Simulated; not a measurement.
# NiO2: a relaxation, part 2 of 4

The task: find the equilibrium cell of NiO2.

DFT PBEsol, scalar-relativistic, plane waves, PAW. Earlier steps stand in the parts before.

## Step 3: Coarse relaxation

Input file input.yaml:

```yaml
crystal:
  lattice:
    - [2.9121517351, 0.0, 0.0]
    - [-1.4560758676, 2.5219973823, 0.0]
    - [0.0, 0.0, 10.55527]
  atoms:
    - { symbol: Ni, position: [0.0, 0.0, 0.0] }
    - { symbol: Ni, position: [0.0, 0.0, 0.5] }
    - { symbol: O, position: [0.66666667, 0.33333333, 0.089079] }
    - { symbol: O, position: [0.66666667, 0.33333333, 0.410921] }
    - { symbol: O, position: [0.33333333, 0.66666667, 0.910921] }
    - { symbol: O, position: [0.33333333, 0.66666667, 0.589079] }
basis:
  ecutwfc: 420
kpoints:
  mp_grid: { grid: [6, 6, 2] }
hamiltonian:
  xc: pbesol
scf:
  occupations: { method: gaussian, width: 0.1 }
output:
  forces: true
  stress: true
  eigenvalues: true
relax:
  adjacent_minimum: "off"
  f_tol: 0.05
  max_steps: 80
  cell: { stress_tol: 0.5 }
```

The run is started by

```
$ dft run input.yaml --threads 1 --pin off --max-ram 2560MiB --backend cpu --events-out ev --progress --plain --runs-dir out
```

Standard output:

```text
Warning: RAYON_NUM_THREADS=1 ignored (pool sized by the plan → 1); use --threads N
Engine: dft, x86_64-unknown-linux-gnu
Pseudopotentials: kind: paw
Pseudopotential: Ni, paw, valence charge 18, recommended cutoff 420 eV (normal), Ni.paw
Pseudopotential: O, paw, valence charge 6, recommended cutoff 420 eV (normal), O.paw
Functional definition: PBEsol
  exchange = pbesol_x
  correlation = pbesol_c
Crystal: 6 atoms, lattice volume = 77.523 Å³
Basis set: ecut = 420 eV, 1523 PW (Γ), exchange–correlation on 40×40×144 points (8 copies of the dense FFT grid, shifted against one another)
Bands: 36, of which v1, the nominal top of the filled ones, is band 30 counted from 1 (29 counted from 0)
Symmetry: 24 space group operations
Space group: P63/mmc (ITA 194), of the structure as read, at distance tolerance 4.3e-5 Å
k-points: 14 of 72
Non-local potential: Ni, projectors of the file, l = 0: 3, l = 1: 2, l = 2: 3, l = 3: 1
Non-local potential: O, projectors of the file, l = 0: 2, l = 1: 2, l = 2: 1
PAW form: soft (Blöchl's): semilocal exchange-correlation on the pseudo side does not see the compensation charge
PAW frozen core: Ni, regenerated for the run's functional, and the local potential with it (the file was generated under x = pbe(κ = 0.804, μ = 0.2195149727645171), c = pbe(β = 0.06672455060314922))
PAW frozen core: O, regenerated for the run's functional, and the local potential with it (the file was generated under x = pbe(κ = 0.804, μ = 0.2195149727645171), c = pbe(β = 0.06672455060314922))
PAW one-centre angular grid: Ni, 590 points (default); XC on 64 Gauss nodes
PAW one-centre angular grid: O, 110 points (default); XC on 64 Gauss nodes
Initial density: superposition of atomic densities (neutral atoms: chi_scale 0, normalization atom), corrected by the library's trained network
Initial wavefunctions: pseudopotential atomic-orbital guess
Functional: x = pbesol(κ = 0.804, μ = 0.12345679012345678), c = pbesol(β = 0.046)
SCF iter   1: F=—  HF=-13847.268768 eV  |F-HF|=—  |Δ(HF+E_count)|=         —  Δρ=1.54e-2  dr2=1.17e-1  ethr=1.77e-3  ⟨swp⟩=6.1  Hψ=1997  notcnv=0
preconditioner: auto → Resta (q_TF=auto, 2.614 Å⁻¹)  ε∞=9.1  [insulator: Δε(μ)=1.059 eV  Ē_g=9.843 eV  σ=0.100 eV  W_gap=1.00  n_scr=26 (ndim 8)  ℏωp=28.0 eV  f_vac=0.301  D(μ)=0.00/eV (n_scr^D=0)  ε∞_Penn≈9.1]
SCF iter   2: F=—  HF=-13847.245343 eV  |F-HF|=—  |Δ(HF+E_count)|=   2.34e-2  Δρ=1.37e-2  dr2=9.38e-2  ethr=1.95e-4  ⟨swp⟩=2.4  Hψ=896  notcnv=0  defer=27
SCF iter   3: F=—  HF=-13847.243494 eV  |F-HF|=—  |Δ(HF+E_count)|=   1.85e-3  Δρ=1.10e-2  dr2=7.15e-2  ethr=1.56e-4  ⟨swp⟩=2.6  Hψ=820  notcnv=0  defer=27
SCF iter   4: F=—  HF=-13847.235790 eV  |F-HF|=—  |Δ(HF+E_count)|=   7.70e-3  Δρ=1.90e-3  dr2=2.32e-3  ethr=1.19e-4  ⟨swp⟩=2.0  Hψ=582  notcnv=0  defer=28
SCF iter   5: F=—  HF=-13847.235571 eV  |F-HF|=—  |Δ(HF+E_count)|=   2.20e-4  Δρ=7.22e-4  dr2=3.63e-4  ethr=3.86e-6  ⟨swp⟩=2.6  Hψ=781  notcnv=0  defer=28
SCF iter   6: F=—  HF=-13847.235578 eV  |F-HF|=—  |Δ(HF+E_count)|=   7.60e-6  Δρ=2.81e-4  dr2=6.13e-5  ethr=6.06e-7  ⟨swp⟩=2.4  Hψ=733  notcnv=0  defer=28
SCF iter   7: F=—  HF=-13847.235575 eV  |F-HF|=—  |Δ(HF+E_count)|=   3.65e-6  Δρ=1.61e-4  dr2=1.85e-5  ethr=1.02e-7  ⟨swp⟩=2.0  Hψ=752  notcnv=0  defer=28
SCF iter   8: F=—  HF=-13847.235580 eV  |F-HF|=—  |Δ(HF+E_count)|=   5.02e-6  Δρ=1.25e-4  dr2=1.01e-5  ethr=3.09e-8  ⟨swp⟩=1.4  Hψ=534  notcnv=0  defer=28
SCF iter   9: F=-13847.235581 eV  HF=-13847.235580 eV  |F-HF|=1.09e-7  |Δ(HF+E_count)|=   7.31e-7  Δρ=6.82e-6  dr2=5.14e-8  ethr=1.67e-10  ⟨swp⟩=10.1  Hψ=2553  notcnv=0
SCF 1 converged in 9 iterations: F = -13847.235581 eV  dr2 = 5.14e-8
relax step   1: F+E_penalty+E_count = -13847.23558058 eV  Δ(F+E_penalty+E_count) = +0.000e0 eV  max|allowed force component| = 1.035e0 eV/Å  Δτ_max = 0.0000 Å  P = -15.218 GPa  Ω = 77.523 Å³  (9 SCF iters, dr2 threshold 1.00e-7 eV, accepted)
Crystal: 6 atoms, lattice volume = 73.832 Å³
Basis set: ecut = 420 eV, 1475 PW (Γ), exchange–correlation on 40×40×144 points (8 copies of the dense FFT grid, shifted against one another)
Initial density: handed on by an earlier stage of this run
Initial wavefunctions: those handed on with the density
iter 1 solved again at ethr=2.32e-5 eV; its pass at ethr=3.10e-3 eV (dr2=1.39e-2 eV) is discarded
SCF iter   1: F=—  HF=-13847.571952 eV  |F-HF|=—  |Δ(HF+E_count)|=         —  Δρ=6.56e-3  dr2=1.58e-2  ethr=2.32e-5  ⟨swp⟩=2.0  Hψ=2695  notcnv=0
preconditioner: auto → Resta (q_TF=auto, 2.636 Å⁻¹)  ε∞=8.8  [insulator: Δε(μ)=1.132 eV  Ē_g=10.257 eV  σ=0.100 eV  W_gap=1.00  n_scr=26 (ndim 8)  ℏωp=28.7 eV  f_vac=0.287  D(μ)=0.00/eV (n_scr^D=0)  ε∞_Penn≈8.8]
SCF iter   2: F=—  HF=-13847.569576 eV  |F-HF|=—  |Δ(HF+E_count)|=   2.38e-3  Δρ=2.99e-3  dr2=5.57e-3  ethr=2.32e-5  ⟨swp⟩=2.4  Hψ=781  notcnv=0
SCF iter   3: F=—  HF=-13847.568635 eV  |F-HF|=—  |Δ(HF+E_count)|=   9.41e-4  Δρ=1.11e-3  dr2=1.12e-3  ethr=9.28e-6  ⟨swp⟩=2.3  Hψ=683  notcnv=0
SCF iter   4: F=—  HF=-13847.568916 eV  |F-HF|=—  |Δ(HF+E_count)|=   2.81e-4  Δρ=2.85e-3  dr2=4.63e-3  ethr=1.87e-6  ⟨swp⟩=2.3  Hψ=899  notcnv=0  recentre
SCF iter   5: F=—  HF=-13847.568427 eV  |F-HF|=—  |Δ(HF+E_count)|=   4.89e-4  Δρ=5.57e-4  dr2=2.18e-4  ethr=1.87e-6  ⟨swp⟩=2.3  Hψ=787  notcnv=0
SCF iter   6: F=—  HF=-13847.568531 eV  |F-HF|=—  |Δ(HF+E_count)|=   1.05e-4  Δρ=1.98e-4  dr2=2.95e-5  ethr=3.64e-7  ⟨swp⟩=2.1  Hψ=716  notcnv=0
SCF iter   7: F=—  HF=-13847.568565 eV  |F-HF|=—  |Δ(HF+E_count)|=   3.37e-5  Δρ=8.69e-5  dr2=4.95e-6  ethr=4.91e-8  ⟨swp⟩=2.0  Hψ=716  notcnv=0
SCF iter   8: F=-13847.568572 eV  HF=-13847.568572 eV  |F-HF|=2.09e-7  |Δ(HF+E_count)|=   6.68e-6  Δρ=1.48e-5  dr2=1.05e-7  ethr=1.00e-9  ⟨swp⟩=6.1  Hψ=2446  notcnv=0
SCF 2 converged in 8 iterations: F = -13847.568572 eV  dr2 = 1.05e-7
relax step   2: F+E_penalty+E_count = -13847.56857185 eV  Δ(F+E_penalty+E_count) = -3.330e-1 eV  max|allowed force component| = 7.411e-1 eV/Å  Δτ_max = 0.0080 Å  P = -8.778 GPa  Ω = 73.832 Å³  energy of the carried Pulay correction = +1.722e-2 eV  (8 SCF iters, dr2 threshold 6.00e-7 eV, accepted)
Crystal: 6 atoms, lattice volume = 71.425 Å³
Basis set: ecut = 420 eV, 1403 PW (Γ), exchange–correlation on 40×40×144 points (8 copies of the dense FFT grid, shifted against one another)
iter 1 solved again at ethr=2.37e-4 eV; its pass at ethr=3.10e-3 eV (dr2=1.42e-1 eV) is discarded
SCF iter   1: F=—  HF=-13847.715735 eV  |F-HF|=—  |Δ(HF+E_count)|=         —  Δρ=1.82e-2  dr2=1.47e-1  ethr=2.37e-4  ⟨swp⟩=2.0  Hψ=2477  notcnv=0
preconditioner: auto → none  [insulator: Δε(μ)=1.302 eV  Ē_g=10.691 eV  σ=0.100 eV  W_gap=1.00  n_scr=14 (ndim 8)  ℏωp=29.1 eV  f_vac=0.298  D(μ)=0.00/eV (n_scr^D=0)  ε∞_Penn≈8.4]
SCF iter   2: F=—  HF=-13847.835756 eV  |F-HF|=—  |Δ(HF+E_count)|=   1.20e-1  Δρ=4.81e-2  dr2=1.28e0  ethr=2.37e-4  ⟨swp⟩=3.5  Hψ=1168  notcnv=0  recentre
SCF iter   3: F=—  HF=-13847.698261 eV  |F-HF|=—  |Δ(HF+E_count)|=   1.37e-1  Δρ=9.13e-3  dr2=3.21e-2  ethr=2.37e-4  ⟨swp⟩=3.6  Hψ=1167  notcnv=0  defer=24
SCF iter   4: F=—  HF=-13847.694827 eV  |F-HF|=—  |Δ(HF+E_count)|=   3.43e-3  Δρ=1.95e-3  dr2=5.25e-4  ethr=5.35e-5  ⟨swp⟩=2.1  Hψ=674  notcnv=0  defer=24
SCF iter   5: F=—  HF=-13847.695004 eV  |F-HF|=—  |Δ(HF+E_count)|=   1.77e-4  Δρ=3.81e-4  dr2=6.34e-5  ethr=8.74e-7  ⟨swp⟩=2.0  Hψ=827  notcnv=0  defer=24
SCF iter   6: F=—  HF=-13847.694997 eV  |F-HF|=—  |Δ(HF+E_count)|=   7.14e-6  Δρ=7.30e-5  dr2=2.47e-6  ethr=1.06e-7  ⟨swp⟩=2.0  Hψ=730  notcnv=0  defer=24
SCF iter   7: F=-13847.694997 eV  HF=-13847.694997 eV  |F-HF|=1.74e-7  |Δ(HF+E_count)|=   1.16e-7  Δρ=1.75e-5  dr2=1.99e-7  ethr=1.00e-9  ⟨swp⟩=10.7  Hψ=2675  notcnv=0
SCF 3 converged in 7 iterations: F = -13847.694997 eV  dr2 = 1.99e-7
relax step   3: F+E_penalty+E_count = -13847.69499667 eV  Δ(F+E_penalty+E_count) = -1.264e-1 eV  max|allowed force component| = 1.110e-1 eV/Å  Δτ_max = 0.0305 Å  P = +1.980 GPa  Ω = 71.425 Å³  energy of the carried Pulay correction = +2.892e-2 eV  (7 SCF iters, dr2 threshold 6.00e-7 eV, accepted)
[... 11 lines left out ...]
relax step   4: F+E_penalty+E_count = -13847.69604257 eV  Δ(F+E_penalty+E_count) = -1.046e-3 eV  max|allowed force component| = 2.337e-2 eV/Å  Δτ_max = 0.0010 Å  P = -0.122 GPa  Ω = 72.254 Å³  energy of the carried Pulay correction = +2.485e-2 eV  (6 SCF iters, dr2 threshold 6.00e-7 eV, accepted)
[... 10 lines left out ...]
relax step   5: F+E_penalty+E_count = -13847.68131227 eV  Δ(F+E_penalty+E_count) = +1.473e-2 eV  max|allowed force component| = 2.340e-2 eV/Å  Δτ_max = 0.0000 Å  P = -0.443 GPa  Ω = 72.254 Å³  stress off target by 6.14e-1 GPa  SCF on the basis re-selected at this cell (its energy is not comparable with the rows above)  (6 SCF iters)
[... 11 lines left out ...]
relax step   6: F+E_penalty+E_count = -13847.68177829 eV  Δ(F+E_penalty+E_count) = -4.660e-4 eV  max|allowed force component| = 1.755e-3 eV/Å  Δτ_max = 0.0019 Å  P = +0.019 GPa  Ω = 72.245 Å³  energy of the carried Pulay correction = +3.521e-5 eV  (5 SCF iters, dr2 threshold 6.00e-7 eV, accepted)
iter 1 solved again at ethr=2.03e-7 eV; its pass at ethr=3.10e-3 eV (dr2=1.22e-4 eV) is discarded
SCF iter   1: F=—  HF=-13847.681921 eV  |F-HF|=—  |Δ(HF+E_count)|=         —  Δρ=5.68e-5  dr2=9.90e-8  ethr=2.03e-7  ⟨swp⟩=4.1  Hψ=3602  notcnv=0
preconditioner: auto → none  [insulator: Δε(μ)=1.287 eV  Ē_g=10.599 eV  σ=0.100 eV  W_gap=1.00  n_scr=14 (ndim 8)  ℏωp=29.0 eV  f_vac=0.304  D(μ)=0.00/eV (n_scr^D=0)  ε∞_Penn≈8.5]
SCF iter   2: F=—  HF=-13847.681880 eV  |F-HF|=—  |Δ(HF+E_count)|=   4.14e-5  Δρ=2.82e-5  dr2=2.67e-8  ethr=1.65e-10  ⟨swp⟩=3.0  Hψ=1173  notcnv=0
SCF iter   3: F=—  HF=-13847.681903 eV  |F-HF|=—  |Δ(HF+E_count)|=   2.36e-5  Δρ=1.49e-5  dr2=1.01e-7  ethr=4.45e-11  ⟨swp⟩=2.4  Hψ=901  notcnv=0  recentre
SCF iter   4: F=—  HF=-13847.681904 eV  |F-HF|=—  |Δ(HF+E_count)|=   2.13e-7  Δρ=9.98e-6  dr2=5.05e-8  ethr=4.45e-11  ⟨swp⟩=2.0  Hψ=896  notcnv=0
SCF iter   5: F=-13847.681904 eV  HF=-13847.681904 eV  |F-HF|=1.02e-9  |Δ(HF+E_count)|=   2.99e-7  Δρ=6.81e-7  dr2=1.08e-10  ethr=1.00e-11  ⟨swp⟩=4.6  Hψ=2289  notcnv=0
SCF 7 converged in 5 iterations: F = -13847.681904 eV  dr2 = 1.08e-10
relax step   7: F+E_penalty+E_count = -13847.68190397 eV  Δ(F+E_penalty+E_count) = -1.257e-4 eV  max|allowed force component| = 1.865e-3 eV/Å  Δτ_max = 0.0000 Å  P = +0.020 GPa  Ω = 72.245 Å³  stress off target by 1.02e-1 GPa  SCF on the basis re-selected at this cell (its energy is not comparable with the rows above)  (5 SCF iters)
basis re-selected at this cell: Δ(F+E_penalty+E_count) = -1.257e-4 eV, ΔP = +0.001 GPa vs the last step (what re-selecting the basis moved, of the pressure what is left beyond the Pulay correction that the steps carried, after the strain that the cell walked since its last selection, with what the two solves' SCF thresholds leave and, on support functions, any second-order correction that the steps lacked; it is no measure of the basis error at this ecutwfc). This SCF's stress stands 1.02e-1 GPa from its target on what of the cell is left free (relax.cell.stress_tol is 5.00e-1 GPa) and its largest allowed force component is 1.87e-3 eV/Å (relax.f_tol is 5.00e-2 eV/Å): within both
SCF converged after 5 iterations
Free energy (F): -13847.681904 eV
Harris-Foulkes:  -13847.681904 eV  (|F-HF|=1.02e-9)
Internal energy: -13847.681904 eV  (E = F + TS)
E sigma→0 (E₀):  -13847.681904 eV
Fermi energy:    5.770724 eV
--- Per-component energies (eV) ---
  E_band       = -1132.868566
  E_kinetic    = 1247.687618
  E_local      = -14656.384052  (includes V_loc(G=0)·N_el)
  E_nonlocal   = 1446.763826
  E_hartree    = 6282.322904
  E_xc         = -457.959219
  E_vxc        = -589.343242  (∫ρ·V_xc dr)
  E_paw        = -3775.137844  (= ΣΔE_a)
  E_vpaw       = -1146.248252  (= ΣTr[D̂ρ^β])
  E_aug_tail   = 0.009719  (compensation charges beyond the density's cutoff)
  E_ewald      = -3935.520586
  E_core_change = 0.535729  (= ΣΔE_core)
  E_smearing   = -0.000000  (= −TS)
  E_closure    = 0.000000  (closes the sum)
  Σ components = -13847.681904   (vs F -13847.681904, Δ=0.00e0)
--- Forces (eV/Å), atoms counted from 1 ---
  atom   1  Ni    -0.00000000    -0.00000000    -0.00000000
  atom   2  Ni     0.00000000    -0.00000000     0.00000000
  atom   3  O     -0.00000000    -0.00000000     0.00186503
  atom   4  O     -0.00000000    -0.00000000    -0.00186503
  atom   5  O      0.00000000     0.00000000    -0.00186503
  atom   6  O      0.00000000     0.00000000     0.00186503
  max |Σ_I F_I| component: 6.48e-17 eV/Å
--- Stress (GPa, compression-positive) ---
       -0.021022       0.000000       0.000000
        0.000000      -0.021022      -0.000000
        0.000000      -0.000000       0.101719
  P = ⅓ Tr σ = 0.0199 GPa (0.199 kbar)
--- Band table (eV; the first three rows and the last of 14) ---
  k-point 0: bands = ["-98.7264", "-98.7264", "-59.3110", "-59.3110", "-59.3110", "-59.3110", "-59.0232", "-59.0232", "-14.5244", "-14.5084", "-12.0503", "-12.0175", "-0.4978", "-0.4978", "-0.4960", "-0.4960", "-0.4808", "-0.2703", "3.0534", "3.0534", "3.0536", "3.0536", "3.5014", "3.9879", "4.0733", "4.0733", "4.0811", "4.0811", "4.9336", "5.0761", "7.5271", "7.5271", "7.5350", "7.5350", "12.4866", "14.0652"]
  k-point 1: bands = ["-98.7264", "-98.7264", "-59.3110", "-59.3110", "-59.3110", "-59.3110", "-59.0232", "-59.0232", "-14.5164", "-14.5164", "-12.0338", "-12.0338", "-0.4968", "-0.4968", "-0.4968", "-0.4968", "-0.3791", "-0.3791", "3.0535", "3.0535", "3.0535", "3.0535", "3.7337", "3.7337", "4.0777", "4.0777", "4.0777", "4.0777", "5.0184", "5.0184", "7.5312", "7.5312", "7.5312", "7.5312", "13.0076", "13.0076"]
  k-point 2: bands = ["-98.7251", "-98.7251", "-59.3250", "-59.3250", "-59.3144", "-59.3144", "-59.0212", "-59.0212", "-14.1562", "-14.1407", "-12.0701", "-12.0423", "-0.6945", "-0.6502", "-0.2758", "-0.2734", "-0.1036", "0.0818", "1.9063", "1.9248", "2.4663", "2.4695", "3.7702", "3.8001", "4.1190", "4.4119", "4.4181", "4.4632", "4.9858", "5.1273", "6.7057", "6.7771", "7.3524", "7.3616", "13.5237", "14.6129"]
  k-point 13: bands = ["-98.7205", "-98.7205", "-59.3500", "-59.3500", "-59.3500", "-59.3500", "-59.0141", "-59.0141", "-12.3825", "-12.3825", "-12.3700", "-12.3700", "-0.5969", "-0.5969", "-0.5879", "-0.5879", "-0.0273", "-0.0273", "1.6692", "1.6692", "1.7541", "1.7541", "2.2844", "2.2844", "3.3845", "3.3845", "4.4219", "4.4219", "4.4734", "4.4734", "6.7275", "6.7275", "6.7524", "6.7524", "19.0680", "19.0680"]
--- Relaxed structure (5 steps of the walk, 5 accepted, 2 SCFs on fresh bases) ---
  F+E_penalty+E_count = -13847.68190397 eV   max|allowed force component| = 1.865e-3 eV/Å   (the final SCF, on the basis selected at the relaxed cell)
  cell:  # Å, volume = 72.2446 Å³
    - [2.783851684843192, 2.759560195667301e-11, 1.2956790743302273e-29]
    - [-1.3919258424454946, 2.410886279428517, 1.132194145964874e-18]
    - [-9.376295012994578e-33, 4.738551668247897e-18, 10.764214813470366]
  atoms:
    - { symbol: Ni, position: [8.404354505566529e-34, -6.801281274200597e-35, 1.3695555837485783e-20] }
    - { symbol: Ni, position: [3.851859888774472e-34, 0.0, 0.5] }
    - { symbol: O, position: [0.6666666666666667, 0.3333333333333333, 0.08667109319752313] }
    - { symbol: O, position: [0.6666666666666667, 0.3333333333333333, 0.4133289068024768] }
    - { symbol: O, position: [0.33333333333333337, 0.6666666666666666, 0.9133289068024769] }
    - { symbol: O, position: [0.33333333333333337, 0.6666666666666666, 0.5866710931975232] }
```

It took 56 s on 1 thread of Intel Xeon at 2.50GHz (Skylake/Cascade Lake), shared host; peak memory 0.38 GiB.

Step by step:

| step | E - E(step 1) (eV/cell) | largest force component (eV/Å) | pressure (GPa) | volume (Å³) |
| --- | --- | --- | --- | --- |
| 1 | 0.0000 | 1.0346 | -15.22 | 77.52 |
| 2 | -0.3330 | 0.7411 | -8.78 | 73.83 |
| 3 | -0.4594 | 0.1110 | 1.98 | 71.43 |
| 4 | -0.4605 | 0.0234 | -0.12 | 72.25 |
| 5 | -0.4457 | 0.0234 | -0.44 | 72.25 |
| 6 | -0.4462 | 0.0018 | 0.02 | 72.24 |
| 7 | -0.4463 | 0.0019 | 0.02 | 72.24 |

Step 1 is the start. Steps 5, 7 each repeat the geometry before them on a plane-wave basis chosen anew, so the energy can jump there without any move.

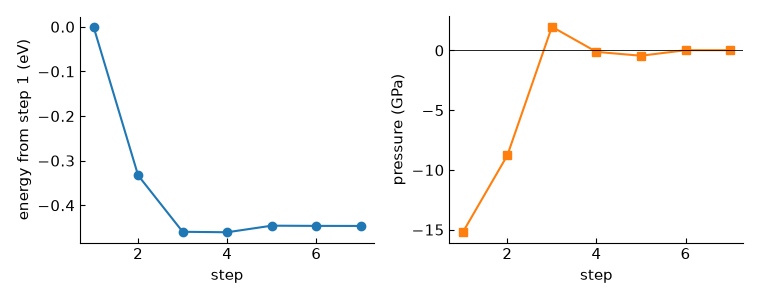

Energy and pressure along the relaxation.

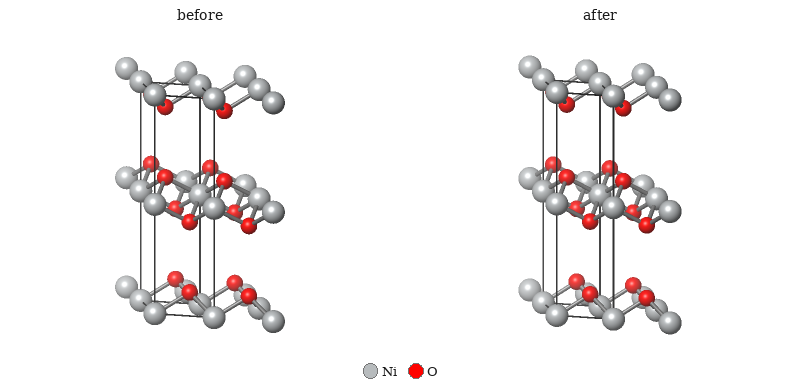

Before and after, at one scale.

|  | before | after | change |
| --- | --- | --- | --- |
| a (Å) | 2.912 | 2.784 | -4.4 % |
| b (Å) | 2.912 | 2.784 | -4.4 % |
| c (Å) | 10.555 | 10.764 | +2.0 % |
| volume (Å³/atom) | 12.92 | 12.04 | -6.8 % |
| shortest distance (Å) | 1.926 | 1.858 | -3.5 % |
| space group (0.01 Å) | P6_3/mmc | P6_3/mmc | same |

The run keeps the 24 symmetry operations of the start, so it could not have lowered the symmetry.

[end of part 2 of 4]
